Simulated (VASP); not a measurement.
# How the atoms of P vibrate

P, orthorhombic, space group Cmce (No. 64). Drawn are three of the zone-centre modes. The arrows give direction and relative size of each atom's displacement. Modes computed with PBEsol in VASP (10 × 10 × 8 k-points), at the computed lattice constants.

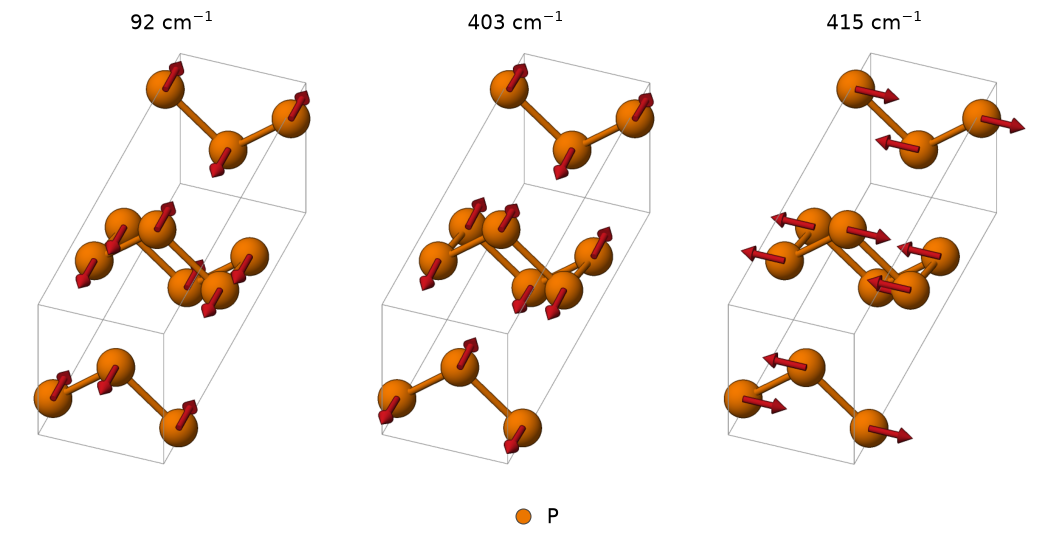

The mode at 92 cm⁻¹. The mode at 403 cm⁻¹. The mode at 415 cm⁻¹.

Cost of the run (VASP, DFPT phonons, PBEsol, P, 4 atoms, k-mesh 10×10×8, cutoff 450 eV): 4.7 min of wall time on 8 MPI ranks of Intel Xeon Platinum 8259CL at 2.50GHz (Skylake/Cascade Lake), shared host.
